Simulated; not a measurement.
# ZnO: band gap against volume

Zincite (ZnO) in the hexagonal space group P6₃mc, with a = 3.231 Å and c = 5.216 Å. The volume was set and the cell shape and atoms relaxed; bands by Quantum ESPRESSO with PBEsol. The gap is that between the band edges, searched over the whole zone.

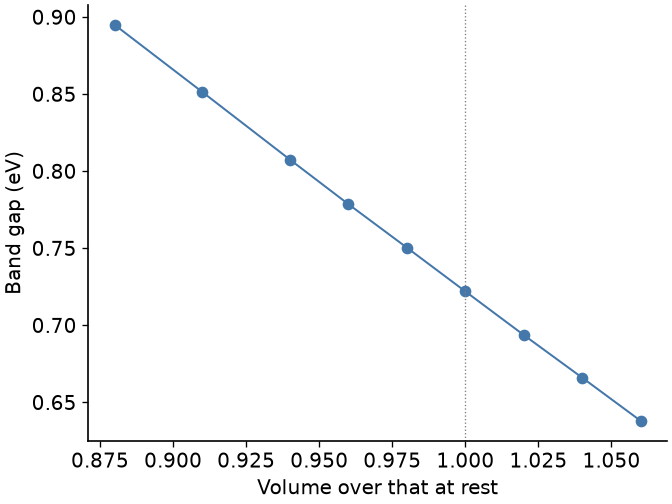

Around the cell at rest the gap narrows as the crystal expands: dE_g/d(ln V) is −1.4 eV, or 10 meV/GPa. The gap is direct, at Γ, at every volume shown. Gaps from PBEsol tend to fall short of measured ones.

Values given without a source come from calculations.

Measured cost of this study's runs, whether or not they are used above (Quantum ESPRESSO's pw.x, PBEsol, ZnO, 4 atoms, cutoff 45 Ry), all on 4 MPI ranks of Arm Neoverse V1, shared host:

| run | k-mesh | dense mesh | runs | wall time |
| --- | --- | --- | --- | --- |
| SCF | 6×6×4 | – | 1 | 6.6 s |
| cell relaxation | 9×9×4 | – | 10 | 20 to 88 s each |
| SCF | 9×9×4 | – | 1 | 12 s |
| states at fixed density | 18×18×8 | 18×18×8 | 9 | 15 s to 2.2 min each |
| bands at fixed density | – | – | 18 | 6.9 to 16 s each |

Each time is that of one step. Some steps read the files of earlier runs, which need not all be listed here.

[This study's Quantum ESPRESSO runs used version 7.5.]
